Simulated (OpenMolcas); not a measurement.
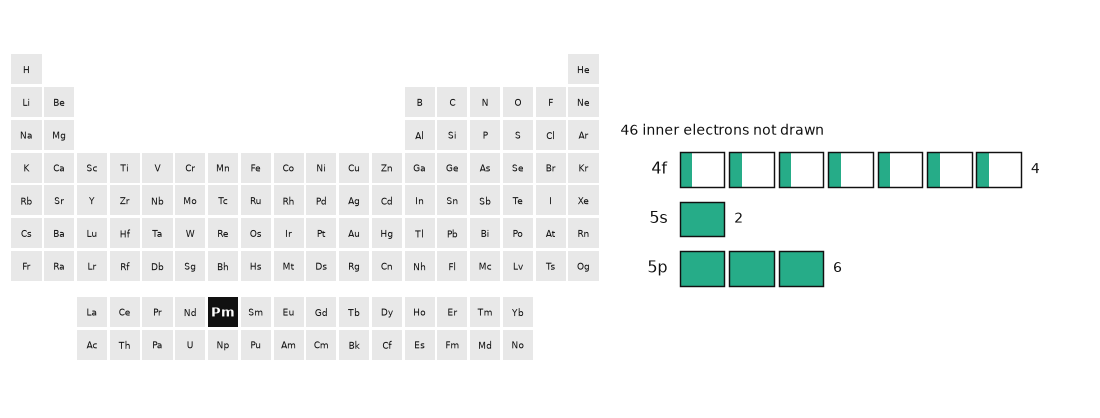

Figure 1. Left, the place of promethium in the periodic table; right, the outer shells of the leading configuration of the lowest level: a box for each of the 2l + 1 orbitals, shaded by the share of the shell that is filled, with the electron count at the right.

# Pm³⁺: multiconfigurational calculation (part 1 of 2)

Pm³⁺, among 6 point charges of −2 e at 2.39 Å, trigonal prism (D3h), axial distortion 0.87, whose field is part of the energies. Computed at this level: state-averaged CASSCF, active space 4 electrons in the shell 4f, basis ANO-RCC-VDZP, DKH2 scalar Hamiltonian, spin-orbit coupling by RASSI with atomic mean-field integrals (OpenMolcas).

### Input
```
&GATEWAY
Coord
1

Pm 0.0 0.0 0.0
Basis=ANO-RCC-VDZP
Group=NoSym
NoMove
AngMom=0.0 0.0 0.0
AMFI
XField
6 Angstrom 0
1.621323 0.000000 1.755965 -2.000000
-0.810661 1.404107 1.755965 -2.000000
-0.810661 -1.404107 1.755965 -2.000000
1.621323 0.000000 -1.755965 -2.000000
-0.810661 1.404107 -1.755965 -2.000000
-0.810661 -1.404107 -1.755965 -2.000000
&SEWARD
&RASSCF
FileOrb=start.orb
Symmetry=1
Spin=5
nActEl=4 0 0
Inactive=27
Ras2=7
CIRoot=35 35 1
SDav=35
CIMx=300
Iter=120 100
PrWF=0.3
OrbListing=Nothing
MaxOrb=0
>>> COPY $Project.JobIph JOB001
&RASSCF
FileOrb=start.orb
Symmetry=1
Spin=3
nActEl=4 0 0
Inactive=27
Ras2=7
CIRoot=162 162 1
SDav=210
CIMx=300
Iter=120 100
PrWF=0.3
OrbListing=Nothing
MaxOrb=0
CIOnly
>>> COPY $Project.JobIph JOB002
&RASSCF
FileOrb=start.orb
Symmetry=1
Spin=1
nActEl=4 0 0
Inactive=27
Ras2=7
CIRoot=162 162 1
SDav=196
CIMx=300
Iter=120 100
PrWF=0.3
OrbListing=Nothing
MaxOrb=0
CIOnly
>>> COPY $Project.JobIph JOB003
&RASSI
NrOfJobIphs=3 33 106 31
1 2 3 4 5 6 7 8 9 10 11 12 13 14 15 16 17 18 19 20 21 22 23 24 25 26 27
28 29 30 31 32 33
1 2 3 4 5 6 7 8 9 10 11 12 13 14 15 16 17 18 19 20 21 22 23 24 25 26 27
28 29 30 31 32 33 34 35 36 37 38 39 40 41 42 43 44 45 46 47 48 49 50 51
52 53 54 55 56 57 58 59 60 61 62 63 64 65 66 67 68 69 70 71 72 73 74 75
76 77 78 79 80 81 82 83 84 85 86 87 88 89 90 91 92 93 94 95 96 97 98 99
100 101 102 103 104 105 106
1 2 3 4 5 6 7 8 9 10 11 12 13 14 15 16 17 18 19 20 21 22 23 24 25 26 27
28 29 30 31
IphNames
JOB001
JOB002
JOB003
EJob
SpinOrbit
DIPRint=1.0
SOCoupling=1000.0
Subsets=2
Property=9
'ANGMOM' 1 'ANGMOM' 2 'ANGMOM' 3 'MLTPL  1' 1 'MLTPL  1' 2 'MLTPL  1' 3
'AMFI' 1 'AMFI' 2 'AMFI' 3
SOProperty=3
'ANGMOM' 1 'ANGMOM' 2 'ANGMOM' 3
```

The file start.orb holds starting orbitals from an earlier step. A driver script formed the levels outside the program, from RASSI's spin-orbit matrix and the active-space energies, averaged over the components of each term or state.

Launched with:
```bash
OMP_NUM_THREADS=1 MOLCAS_MEM=2252 MOLCAS_PROJECT=a pymolcas a.inp > a.log  # once for each step of the input, in one work folder
```

### Log (extracts)
```
--- SEWARD ---
Basis set label: PM.ANO-RCC...7S6P4D2F1G.

      Electronic valence basis set:
      ------------------
      Associated Effective Charge  61.000000 au
      Associated Actual Charge     61.000000 au
      Nuclear Model: Point charge

      Shell  nPrim  nBasis  Cartesian Spherical Contaminant
         s      25       7        X
         p      22       6        X
         d      15       4                 X
         f      11       2                 X
         g       4       1                 X
                  Relativistic Douglas-Kroll-Hess integrals:
                    - DKH order of Hamiltonian: 2
                    - DKH order of Properties : 0
                  Atomic mean-field integrals
--- RASSCF ---
Wave function specifications:
      -----------------------------

      Number of closed shell electrons          54
      Number of electrons in active shells       4
      Max number of holes in RAS1 space          0
      Max nr of electrons in RAS3 space          0
      Number of inactive orbitals               27
      Number of active orbitals                  7
      Number of secondary orbitals              34
      Spin quantum number                      2.0
      State symmetry                             1
Orbital specifications:
      -----------------------

      Symmetry species                           1
                                                 a
      Frozen orbitals                            0
      Inactive orbitals                         27
      Active orbitals                            7
      RAS1 orbitals                              0
      RAS2 orbitals                              7
      RAS3 orbitals                              0
      Secondary orbitals                        34
      Deleted orbitals                           0
      Number of basis functions                 68
      Number of CSFs                            35
      Number of root(s) required                35
      Iter CI   SX   CI       RASSCF       Energy    max ROT     max BLB   max BLB  Level Ln srch  Step   QN
          iter iter root      energy       change     param      element    value   shift minimum  type update
 Nr of preliminary CI iterations:   1
      Total energies have been shifted. Add               -10000.00 au
        1   1   10    0   -18.65664979    0.00E+00  -9.27E-02   27  42 1 -3.43E-01*  0.37   0.00    SX    NO
        2   1   11    0   -18.79730658   -1.41E-01* -3.96E-02   19  43 1 -1.05E-01*  0.70   0.00    SX    NO
        3   1   10    0   -18.81333433   -1.60E-02*  9.03E-03   27  42 1 -3.33E-02*  0.60   0.00    SX    NO
        4   1   10    0   -18.81504940   -1.72E-03* -4.48E-03   21  45 1 -1.05E-02*  0.63   0.00    SX    NO
        5   1    9    0   -18.81529553   -2.46E-04*  1.15E-03   27  39 1  4.87E-03*  0.62   0.87    QN   YES
        6   1    8    0   -18.81533720   -4.17E-05*  5.49E-04   25  47 1  1.93E-03*  0.62   1.48    LS   YES
        7   1    8    0   -18.81534205   -4.85E-06*  4.22E-04   26  43 1 -1.19E-03*  0.63   1.00    QN   YES
        8   1    6    0   -18.81534452   -2.47E-06*  2.04E-04   26  43 1 -4.56E-04*  0.62   1.32    QN   YES
        9   1    6    0   -18.81534484   -3.13E-07*  4.62E-05   27  39 1 -1.39E-04*  0.62   1.19    QN   YES
       10   1    5    0   -18.81534486   -2.69E-08*  1.83E-05   27  39 1 -4.37E-05   0.62   1.25    QN   YES
       11   1    4    0   -18.81534487   -2.47E-09  -3.39E-06   27  42 1 -9.30E-06   0.62   1.17    QN   YES
      Convergence after 11 iterations
       12   1    4    0   -18.81534487   -2.00E-10  -3.39E-06   27  42 1 -3.46E-06   0.62   1.17    QN   YES
      Natural orbitals and occupation numbers for root  1
      sym 1:   0.832813   0.302259   0.832813   0.194446   0.767990   0.302259   0.767421
      Natural orbitals and occupation numbers for root  2
      sym 1:   0.634805   0.399951   0.406254   0.194708   0.805292   0.593746   0.965244
      Natural orbitals and occupation numbers for root  3
      sym 1:   0.635886   0.398974   0.965141   0.594247   0.405753   0.195184   0.804816
::    RASSCF root number  1 Total energy: -10018.88740471
::    RASSCF root number  2 Total energy: -10018.88722449
::    RASSCF root number  3 Total energy: -10018.88722449
::    RASSCF root number  4 Total energy: -10018.88661065
::    RASSCF root number  5 Total energy: -10018.88661065
::    RASSCF root number  6 Total energy: -10018.88546043
::    RASSCF root number  7 Total energy: -10018.88544884
::    RASSCF root number  8 Total energy: -10018.88383646
::    RASSCF root number  9 Total energy: -10018.88383646
::    RASSCF root number 10 Total energy: -10018.88218616
::    RASSCF root number 11 Total energy: -10018.88218616
::    RASSCF root number 12 Total energy: -10018.88162530
::    RASSCF root number 13 Total energy: -10018.88162530
::    RASSCF root number 14 Total energy: -10018.82071665
::    RASSCF root number 15 Total energy: -10018.82070870
::    RASSCF root number 16 Total energy: -10018.81668549
::    RASSCF root number 17 Total energy: -10018.81668549
::    RASSCF root number 18 Total energy: -10018.81582934
::    RASSCF root number 19 Total energy: -10018.81392843
::    RASSCF root number 20 Total energy: -10018.81392843
::    RASSCF root number 21 Total energy: -10018.81310447
::    RASSCF root number 22 Total energy: -10018.77531891
::    RASSCF root number 23 Total energy: -10018.77531891
::    RASSCF root number 24 Total energy: -10018.77527279
::    RASSCF root number 25 Total energy: -10018.77518053
::    RASSCF root number 26 Total energy: -10018.77518053
::    RASSCF root number 27 Total energy: -10018.77488103
::    RASSCF root number 28 Total energy: -10018.77488103
::    RASSCF root number 29 Total energy: -10018.77481113
::    RASSCF root number 30 Total energy: -10018.77479408
--- RASSCF ---
Wave function specifications:
      -----------------------------

      Number of closed shell electrons          54
      Number of electrons in active shells       4
      Max number of holes in RAS1 space          0
      Max nr of electrons in RAS3 space          0
      Number of inactive orbitals               27
      Number of active orbitals                  7
      Number of secondary orbitals              34
      Spin quantum number                      1.0
      State symmetry                             1
Orbital specifications:
      -----------------------

      Symmetry species                           1
                                                 a
      Frozen orbitals                            0
      Inactive orbitals                         27
      Active orbitals                            7
      RAS1 orbitals                              0
      RAS2 orbitals                              7
      RAS3 orbitals                              0
      Secondary orbitals                        34
      Deleted orbitals                           0
      Number of basis functions                 68
      Number of CSFs                           210
      Number of root(s) required               162
      Iter CI   SX   CI       RASSCF       Energy    max ROT     max BLB   max BLB  Level Ln srch  Step   QN
          iter iter root      energy       change     param      element    value   shift minimum  type update
 Nr of preliminary CI iterations:   1
        1   1    0    0-10018.72153315    0.00E+00   0.00E+00   29  54 1 -7.24E-03*  0.00   0.00    SX    NO
      Natural orbitals and occupation numbers for root  1
      sym 1:   0.633658   0.561786   0.479681   0.648638   0.479697   0.561786   0.634755
      Natural orbitals and occupation numbers for root  2
      sym 1:   0.633658   0.561786   0.479697   0.648638   0.479681   0.561786   0.634755
      Natural orbitals and occupation numbers for root  3
      sym 1:   0.634375   0.512219   0.634818   0.432921   0.634818   0.512219   0.638629
::    RASSCF root number  1 Total energy: -10018.80353237
::    RASSCF root number  2 Total energy: -10018.80353237
::    RASSCF root number  3 Total energy: -10018.80325813
::    RASSCF root number  4 Total energy: -10018.80325802
::    RASSCF root number  5 Total energy: -10018.80288743
::    RASSCF root number  6 Total energy: -10018.80288743
::    RASSCF root number  7 Total energy: -10018.80249318
::    RASSCF root number  8 Total energy: -10018.80249318
::    RASSCF root number  9 Total energy: -10018.80215903
::    RASSCF root number 10 Total energy: -10018.80212877
::    RASSCF root number 11 Total energy: -10018.80187136
::    RASSCF root number 12 Total energy: -10018.80187136
::    RASSCF root number 13 Total energy: -10018.80168982
::    RASSCF root number 14 Total energy: -10018.80168981
::    RASSCF root number 15 Total energy: -10018.80162385
::    RASSCF root number 16 Total energy: -10018.78339541
::    RASSCF root number 17 Total energy: -10018.78306862
::    RASSCF root number 18 Total energy: -10018.78306862
::    RASSCF root number 19 Total energy: -10018.78200426
::    RASSCF root number 20 Total energy: -10018.78200426
::    RASSCF root number 21 Total energy: -10018.77986368
::    RASSCF root number 22 Total energy: -10018.77986110
::    RASSCF root number 23 Total energy: -10018.77694043
::    RASSCF root number 24 Total energy: -10018.77694043
::    RASSCF root number 25 Total energy: -10018.77461741
::    RASSCF root number 26 Total energy: -10018.77461741
::    RASSCF root number 27 Total energy: -10018.77459191
::    RASSCF root number 28 Total energy: -10018.77459191
::    RASSCF root number 29 Total energy: -10018.77439690
::    RASSCF root number 30 Total energy: -10018.77406634
--- RASSCF ---
Wave function specifications:
      -----------------------------

      Number of closed shell electrons          54
      Number of electrons in active shells       4
      Max number of holes in RAS1 space          0
      Max nr of electrons in RAS3 space          0
      Number of inactive orbitals               27
      Number of active orbitals                  7
      Number of secondary orbitals              34
      Spin quantum number                      0.0
      State symmetry                             1
Orbital specifications:
      -----------------------

      Symmetry species                           1
                                                 a
      Frozen orbitals                            0
      Inactive orbitals                         27
      Active orbitals                            7
      RAS1 orbitals                              0
      RAS2 orbitals                              7
      RAS3 orbitals                              0
      Secondary orbitals                        34
      Deleted orbitals                           0
      Number of basis functions                 68
      Number of CSFs                           196
      Number of root(s) required               162
      Iter CI   SX   CI       RASSCF       Energy    max ROT     max BLB   max BLB  Level Ln srch  Step   QN
          iter iter root      energy       change     param      element    value   shift minimum  type update
 Nr of preliminary CI iterations:   1
        1   1    0    0-10018.65194436    0.00E+00   0.00E+00   29  54 1 -1.24E-02*  0.00   0.00    SX    NO
      Natural orbitals and occupation numbers for root  1
      sym 1:   0.790796   0.489543   0.645943   0.145714   0.645943   0.489542   0.792519
      Natural orbitals and occupation numbers for root  2
      sym 1:   0.790796   0.489542   0.645943   0.145714   0.645943   0.489543   0.792519
      Natural orbitals and occupation numbers for root  3
      sym 1:   0.700849   0.658533   0.202518   0.874296   0.202520   0.658533   0.702750
::    RASSCF root number  1 Total energy: -10018.75809015
::    RASSCF root number  2 Total energy: -10018.75809015
::    RASSCF root number  3 Total energy: -10018.75605377
::    RASSCF root number  4 Total energy: -10018.75605377
::    RASSCF root number  5 Total energy: -10018.75381316
::    RASSCF root number  6 Total energy: -10018.75381314
::    RASSCF root number  7 Total energy: -10018.75181424
::    RASSCF root number  8 Total energy: -10018.75181424
::    RASSCF root number  9 Total energy: -10018.75030030
::    RASSCF root number 10 Total energy: -10018.75030030
::    RASSCF root number 11 Total energy: -10018.74930901
::    RASSCF root number 12 Total energy: -10018.74929093
::    RASSCF root number 13 Total energy: -10018.74872216
::    RASSCF root number 14 Total energy: -10018.74872216
::    RASSCF root number 15 Total energy: -10018.74844351
::    RASSCF root number 16 Total energy: -10018.74844350
::    RASSCF root number 17 Total energy: -10018.74836433
::    RASSCF root number 18 Total energy: -10018.73886288
::    RASSCF root number 19 Total energy: -10018.73820100
::    RASSCF root number 20 Total energy: -10018.73820100
::    RASSCF root number 21 Total energy: -10018.73580960
::    RASSCF root number 22 Total energy: -10018.73580960
::    RASSCF root number 23 Total energy: -10018.73073408
::    RASSCF root number 24 Total energy: -10018.72933374
::    RASSCF root number 25 Total energy: -10018.72933374
::    RASSCF root number 26 Total energy: -10018.72620858
::    RASSCF root number 27 Total energy: -10018.72620858
::    RASSCF root number 28 Total energy: -10018.72298717
::    RASSCF root number 29 Total energy: -10018.72298232
::    RASSCF root number 30 Total energy: -10018.72050607
```

(Continued in part 2.) Outcome of the run: converged.

Time and hardware: the OpenMolcas run behind this took 2.3 min (wall time) on one thread of Intel Xeon Platinum 8488C (Sapphire Rapids). The host was shared, so the time is rough.
